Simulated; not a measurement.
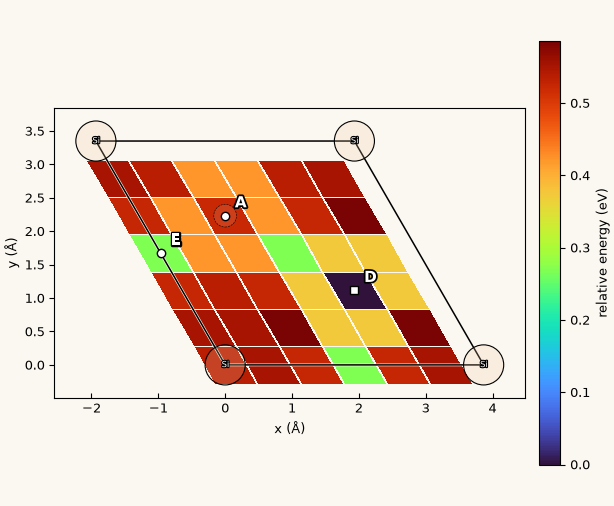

Cu on a Si(111) slab cut from the Fd-3m phase, its upper half relaxed before the scan (4 atoms of substrate and one adsorbate in a 1 × 1 cell). Cu is moved over the surface cell; relaxed at each place: the height of the adsorbate's atoms; substrate rigid; the origin of the map has the adsorbate above Si4. Places are given modulo a cell vector. The map is drawn in real space over the plane of the surface. The scan uses a 6 × 6 grid; 10 points were computed and 26 follow by symmetry. All energies are given in eV relative to the lowest grid point. The magnetic moment jumps between some neighbouring points. With one adsorbate in each 1 × 1 cell, its nearest image is 3.9 Å away, so neighbouring adsorbates interact. Theory: DFT PBE, scalar-relativistic, plane waves, PAW. Settings: cutoff 420 eV, k-mesh 9×9×1, gaussian smearing 0.05 eV, spin-polarised.

The picture shows one coloured cell a grid point, labelled circles for the atoms of the top layer and small ones for the second layer, the outline of one cell of the plane, lettered points.

### Is A the lowest point of the computed grid?

No. A lies 0.523 eV above the lowest grid point, which is at a threefold hollow, (4/6, 2/6) of the cell vectors.

### Name the site at each letter.

A: a threefold hollow over a second-layer Si atom; D: a threefold hollow; E: a bridge site between two Si atoms.

PAW datasets: the set soft_1.

The run behind this (5 atoms in its input) took 27 min of wall time on one thread of Arm Neoverse V2. Launch command: `dft run input.yaml --threads 1 --pin off --max-ram 3072MiB --backend cpu --events-out ev --progress --plain --runs-dir out`. The host was shared with other jobs. The program was a development build.
